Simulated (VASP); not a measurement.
# Electron bands of ScClO

Two layers of ScClO; a = 3.571 Å in the plane. The bands below were computed with r²SCAN in VASP (a plane-wave cutoff of 400 eV and 7 × 7 × 1 k-points). Dots are the computed points. Zero is the top of the valence band.

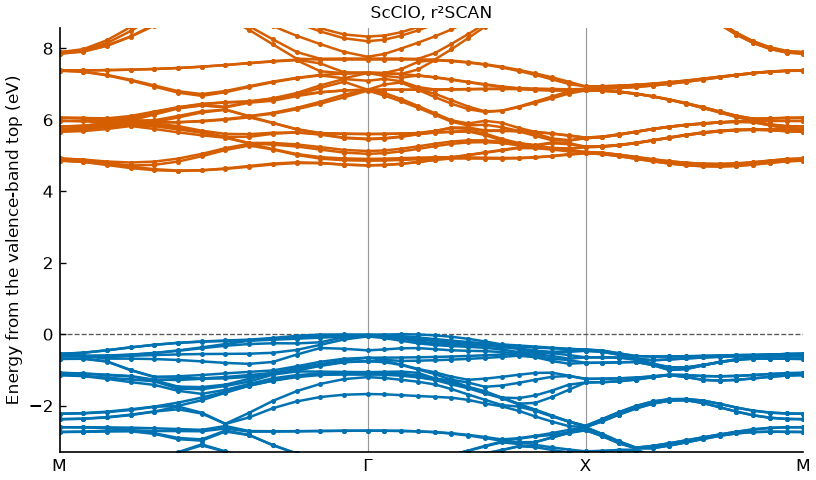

On the lines shown, the highest filled state is between Γ and X (about 15 % of the way from Γ), the lowest empty one between M and Γ (about 38 % of the way from M). That makes an indirect gap of 4.57 eV. Vertical transitions start at 4.74 eV, at Γ.

Measured cost: 6.1 min on 4 MPI ranks of AMD EPYC 7R43 (Zen 3), shared host (VASP, SCF, bands and DOS, r2SCAN, ScClO, 12 atoms, k-mesh 7×7×1, cutoff 400 eV).
